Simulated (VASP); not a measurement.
# The band structure of RhGe

RhGe in the cubic space group P2₁3; a = 4.973 Å. The bands below were taken from an r²SCAN calculation by VASP (6 × 6 × 6 k-points). Dots are the computed points. Zero is the Fermi level.

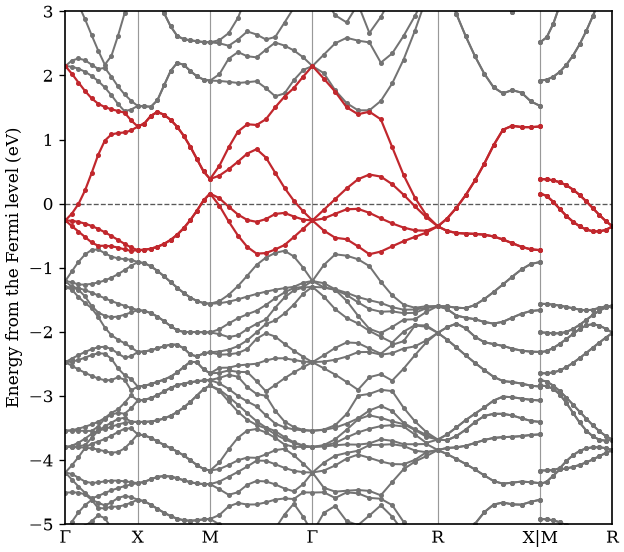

There is no gap: four bands pass through the Fermi level on the path. The lowest of them runs from −0.79 eV between Γ and R (about 45 % of the way from Γ) to 0.16 eV at M. Another, higher up, runs from −0.73 eV at X to 0.16 eV at M. Spin–orbit coupling isn't included.

Run time: 4 min on 8 MPI ranks of Intel Xeon Platinum 8259CL at 2.50GHz (Skylake/Cascade Lake), shared host (VASP, SCF and bands, r2SCAN, GeRh, 8 atoms, k-mesh 6×6×6, cutoff 410 eV).
